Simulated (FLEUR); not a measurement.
**A series of single points on Ni**

System: Ni (Fm-3m, 1 atom in the cell).
Method: Kohn-Sham DFT of a periodic cell, PBE, all-electron, spin-polarised (FLEUR MaX-R8.1 (later development tree)).

The 7 runs differ only in the geometry, by an even scaling of the cell at fixed fractional positions. The structure derives from a Materials Project entry.

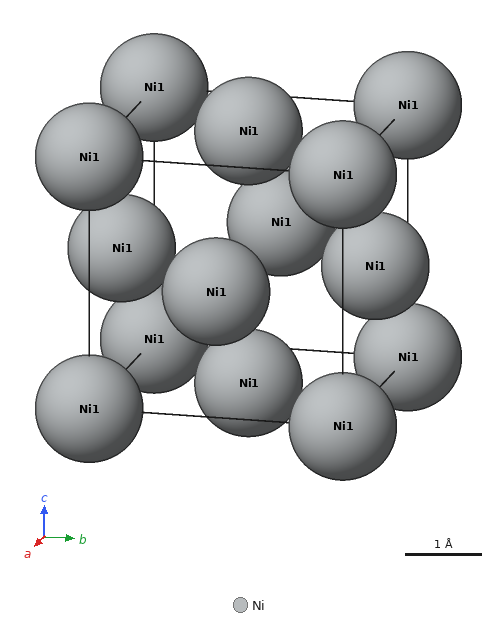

Figure 1. The structure of run 4 (spheres-only view of the cell 4 times as large as that of the calculation, set on its symmetry axes, seen at an oblique angle; atoms are numbered from 1 in the order of the input).

### Input of run 4
```
<?xml version="1.0" encoding="UTF-8" standalone="no"?>
<fleurInput fleurInputVersion="0.39">
   <comment>
      Ni                                                                                                  
   </comment>
   <calculationSetup>
      <cutoffs Kmax="4.08" Gmax="12.6" GmaxXC="12.6" numbands="0"/>
      <scfLoop itmax="60" minDistance="0.00001" maxIterBroyd="15" imix="Anderson" alpha="0.05" precondParam="0.0" spinf="2.0" sdNocoIR="T"/>
      <coreElectrons ctail="T" frcor="F" kcrel="0" coretail_lmax="0"/>
      <xcFunctional name="pbe" relativisticCorrections="F"/>
      <magnetism jspins="2"/>
      <soc l_soc="F" theta="0.0" phi="0.0" spav="F"/>
      <expertModes spex="0" secvar="F"/>
      <geometryOptimization l_f="T" forcealpha="1.0" forcemix="BFGS" epsdisp="0.0005" epsforce="0.0002"/>
      <ldaU l_linMix="F" mixParam="0.05" spinf="1.0"/>
   </calculationSetup>
   <cell>
      <bzIntegration valenceElectrons="18.0" mode="hist" fermiSmearingEnergy="0.00183747">
         <kPointListSelection listName="default-1"/>
         <!-- k-points included here -->
         <xi:include xmlns:xi="http://www.w3.org/2001/XInclude" href="kpts.xml"> </xi:include>
      </bzIntegration>
      <!-- symmetry operations included here -->
      <xi:include xmlns:xi="http://www.w3.org/2001/XInclude" href="sym.xml"> </xi:include>
      <bulkLattice scale="1.0">
         <bravaisMatrix>
            <row-1>    0.0000000000000000     3.2835369648879453     3.2835369648879453</row-1>
            <row-2>    3.2835369648879453     0.0000000000000000     3.2835369648879453</row-2>
            <row-3>    3.2835369648879453     3.2835369648879453     0.0000000000000000</row-3>
         </bravaisMatrix>
      </bulkLattice>
   </cell>
   <atomSpecies>
      <species name="Nickel (Ni1.000" element="Ni" atomicNumber="28">
         <mtSphere radius="2.11" gridPoints="711" logIncrement="0.017"/>
         <atomicCutoffs lmax="9" lnonsphr="7"/>
         <electronConfig flipSpins="F">
            <coreConfig>(1s1/2) (2s1/2) (2p1/2) (2p3/2)</coreConfig>
            <valenceConfig>(3s1/2) (3p1/2) (3p3/2) (4s1/2) (3d3/2) (3d5/2)</valenceConfig>
            <stateOccupation state="(3d3/2)" spinUp="1.6" spinDown="1.6"/>
            <stateOccupation state="(3d5/2)" spinUp="2.9" spinDown="1.9"/>
         </electronConfig>
         <energyParameters s="4" p="4" d="3" f="4"/>
         <lo type="SCLO" l="0" n="3" eDeriv="0"/>
         <lo type="SCLO" l="1" n="3" eDeriv="0"/>
         <lo type="SCLO" l="1" n="3" eDeriv="1"/>
         <lo type="SCLO" l="2" n="3" eDeriv="2"/>
         <lo type="SCLO" l="3" n="4" eDeriv="2"/>
      </species>
   </atomSpecies>
   <atomGroups>
      <atomGroup species="Nickel (Ni1.000">
         <relPos label="                   1">.0000000000 .0000000000 .0000000000</relPos>
         <force calculate="T" relaxXYZ="TTT"/>
      </atomGroup>
   </atomGroups>
   <output dos="F" band="F" slice="F">
      <checks vchk="F" cdinf="F"/>
      <bandDOS minEnergy="-.5*Htr" maxEnergy="0.5*Htr" sigma="0.015" storeEVData="T"/>
      <vacuumDOS vacdos="F" integ="F" star="F" nstars="0" locx1="0.0" locy1="0.0" locx2="0.0" locy2="0.0" nstm="0" tworkf="0.0"/>
      <unfoldingBand unfoldBand="F" supercellX="1" supercellY="1" supercellZ="1"/>
      <plotting iplot="0" polar="F">
         <plot TwoD="T" vec1="  1.0  0.0  0.0" vec2="  0.0  1.0  0.0" vec3="  0.0  0.0  1.0" zero="  0.0  0.0  0.0" file="plot"/>
      </plotting>
      <chargeDensitySlicing numkpt="0" minEigenval="0.0" maxEigenval="0.0" nnne="0" pallst="F"/>
      <specialOutput eonly="F"/>
      <moessbauerParams electricFieldGradient="T" isomerShift="T" coreHyperfine="T" valenceHyperfine="T"/>
      <magneticCircularDichroism mcd="F" energyLo="-10.0" energyUp="0.0"/>
   </output>
  <!-- We include the file relax.xml here to enable relaxations (see documentation) -->
  <xi:include xmlns:xi="http://www.w3.org/2001/XInclude" href="relax.xml"> <xi:fallback/> </xi:include>
</fleurInput>
```

Command:
```bash
inpgen -f crystal.txt -profile fastHighL; fleur_MPI
```

Lattice vectors (Å) and fractional positions of run 4:
```
   0.000000    1.737573    1.737573
   1.737573    0.000000    1.737573
   1.737573    1.737573    0.000000
Ni  0.000000  0.000000  0.000000
```

Run 3 has the same physical settings and fractional positions; its lattice vectors (Å) are:
```
   0.000000    1.725911    1.725911
   1.725911    0.000000    1.725911
   1.725911    1.725911    0.000000
```

### Results, with one run withheld

| run | volume per atom (Å³) | free energy per atom, from the lowest run given (meV) |
| --- | --- | --- |
| 1 | 9.862 | 68.58 |
| 2 | 10.072 | 40.57 |
| 3 | 10.282 | ? |
| 4 | 10.492 | 7.99 |
| 5 | 10.702 | 0.79 |
| 6 | 10.912 | 0.00 |
| 7 | 11.122 | 3.51 |

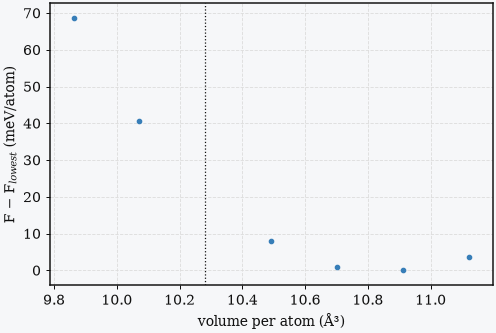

Figure 2. Free energy per atom of the runs given; the dotted line marks run 3.

What should run 3 give?

A cubic polynomial in V^(−2/3) (the Birch–Murnaghan form), fitted to the 6 runs given, misses them by at most 0.28 meV per atom. With x = V^(−2/3) − 0.20840 Å⁻², it reads F = 6.912 + 3286.6 x + 3.7889e+05 x² + 1.1841e+06 x³ (meV per atom). At run 3 it gives 20.70 meV per atom, and the run itself gives 20.96. The fit has its minimum at 10.855 Å³ per atom, where V d²F/dV² gives 198 GPa: the bulk modulus at this level, since symmetry fixes the shape and the positions.

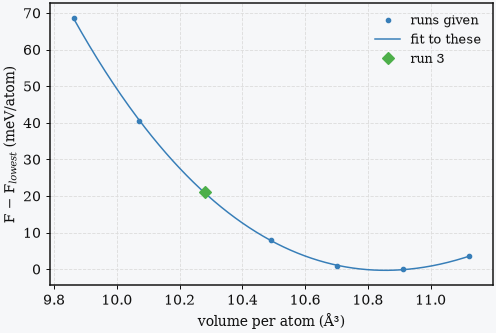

Figure 3. The fit and the withheld run.

### Output (run 3)
```
Welcome to FLEUR        (www.flapw.de)
      MaX-Release 8.1          (www.max-centre.eu)

 ========== k-point set info ==========
 Selected k-point list: default-1
 k-point list type: mesh
 13 x 13 x 13
 Number of k points: 84

 ------------Calculation Setup---------------------------
 Number of MPI-tasks      :            1
 Number of PE/node        :            1
 Number of OMP-threads    :            1
 Most efficient MPI parallelization for:
           1           2           3           4           6           7          12          14          21          28          42          84
 Additional eigenvalue parallelization possible
 Number of basis functions:          119
 Approximate size of matrices (H+S) per k-point:         0.000 GB
 --------------------------------------------------------

 Iteration:     1   Distance:      10.99244401 me/bohr^3

 Iteration:     2   Distance:      10.49277668 me/bohr^3

 Iteration:     3   Distance:       5.93284490 me/bohr^3

 Iteration:     4   Distance:       1.12466445 me/bohr^3

 Iteration:     5   Distance:       1.08328041 me/bohr^3

 Iteration:     6   Distance:       0.37551947 me/bohr^3

 Iteration:     7   Distance:       0.37563384 me/bohr^3

 Iteration:     8   Distance:       0.05793634 me/bohr^3

 Iteration:     9   Distance:       0.02157524 me/bohr^3

 Iteration:    10   Distance:       0.00407503 me/bohr^3

 Iteration:    11   Distance:       0.00087560 me/bohr^3

 Iteration:    12   Distance:       0.00038470 me/bohr^3

 Iteration:    13   Distance:       0.00009851 me/bohr^3

 Iteration:    14   Distance:       0.00006864 me/bohr^3

 Iteration:    15   Distance:       0.00000666 me/bohr^3

 ********************************************************************
 Run finished successfully
 Stop message:
   all done
 ********************************************************************
```

Wall time of the runs: PBE equation of state (6 runs), 12 to 15 s each; PBE single point, 39 s. They ran on one thread of Arm Neoverse V2. This isn't a like-for-like benchmark. The hosts were shared with other jobs, which can slow a run.
